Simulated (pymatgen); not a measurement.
# Two forms of MgSc told apart by their powder lines

MgSc is shown here in two structures: cubic Pm3̄m with a = 3.596 Å, and orthorhombic Pmma with a = 5.199 Å, b = 3.363 Å and c = 5.349 Å; both cells were computed by DFT. Both X-ray powder patterns were calculated from the crystal structure from 5° to 65° for Cu Kα radiation (1.5418 Å) (kinematic theory, neutral, spherical atoms, a B factor of 0.5 Å²). Lines under 1 % of the strongest are left out.

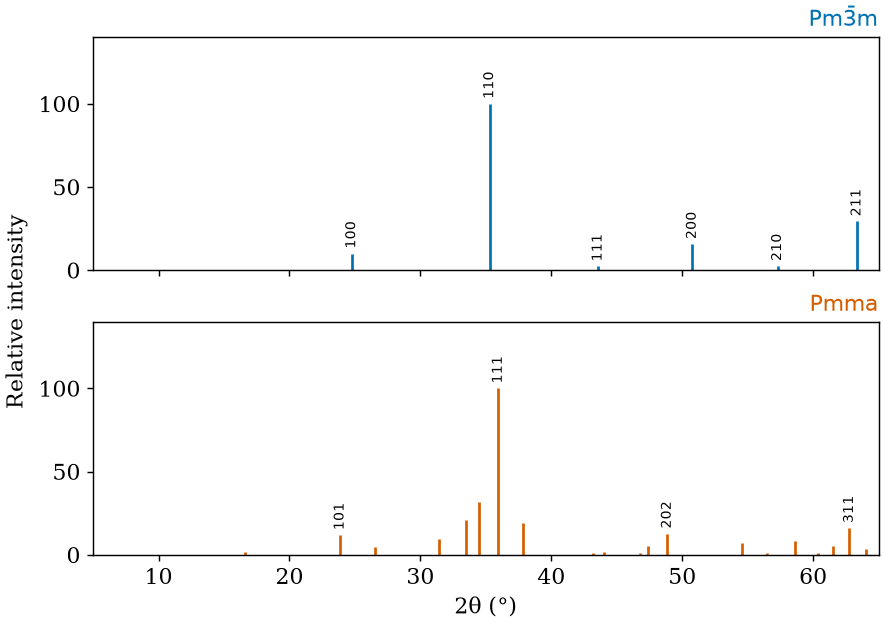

A line at 35.29° (100 %) points to Pm3̄m: Pmma has none within 0.6° of it. A line at 35.97° (100 %) points to Pmma: Pm3̄m has none within 0.6° of it. The Pm3̄m form takes 23.3 Å³ an atom, the Pmma form 23.4 Å³. The simulation doesn't tell which of the two is stable.

What the underlying runs cost (pymatgen, X-ray powder pattern, MgSc): 2 runs, 1.4 s each, on 1 thread of Arm Neoverse V1, shared host.
